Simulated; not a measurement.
# Se: band gap by functional

Selenium (Se) (space group P3₂21, No. 154), with a = 4.355 Å and c = 4.949 Å. Every run used the same cell, in the unnamed code. The cell is the measured one.

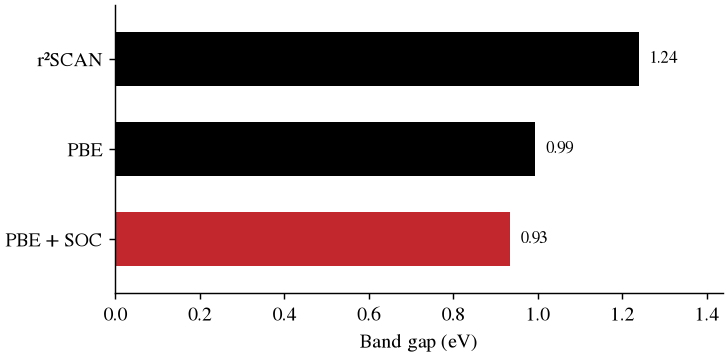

PBE + SOC gives the smallest gap, 0.93 eV, and r²SCAN the largest, 1.24 eV. Spin–orbit coupling (SOC) lowers the gap of PBE by 0.06 eV. The conduction bottom moves with the functional: between Γ and A with PBE + SOC, between Γ and A with PBE and at A with r²SCAN.

Values given without a source come from calculations.

Measured cost of this study's runs, whether or not they are used above (Se, 3 atoms), all on 2 threads of AMD EPYC 9R45 (Zen 5), shared host:

| program | run | level | k-mesh | cutoff | dense mesh | runs | wall time |
| --- | --- | --- | --- | --- | --- | --- | --- |
| unnamed code | SCF | PBE | 6×6×4 | 420 eV | – | 1 | 0.69 s |
| unnamed code | relaxation of atoms | PBE | 9×9×6 | 420 eV | – | 1 | 9 s |
| unnamed code | SCF, dense-mesh levels and bands, from a saved state | PBE | 9×9×6 | 420 eV | 18×18×12 | 1 | 11 s |
| unnamed code | SCF and states at listed k-points, from a saved state | PBE | 9×9×6 | 420 eV | – | 3 | 2.3 to 7.3 s each |
| BoltzTraP2 | BoltzTraP2 interpolation and integration | PBE | – | – | 18×18×12 | 1 | 2.8 s |
| unnamed code | relaxation of atoms and states at listed k-points | PBE | 6×6×4 | 420 eV | – | 6 | 2.3 to 5.6 s each |
| unnamed code | DFPT phonons | PBE | 9×9×6 | 420 eV | – | 1 | 95 s |
| unnamed code | SCF | PBE, spin-orbit | 9×9×6 | 420 eV | – | 1 | 10 s |
| unnamed code | SCF, dense-mesh levels and bands, from a saved state | PBE, spin-orbit | 9×9×6 | 420 eV | 18×18×10 | 1 | 64 s |
| unnamed code | SCF and states at listed k-points, from a saved state | PBE, spin-orbit | 9×9×6 | 420 eV | – | 3 | 15 to 41 s each |
| BoltzTraP2 | BoltzTraP2 interpolation and integration | PBE, spin-orbit | – | – | 18×18×10 | 1 | 2.9 s |
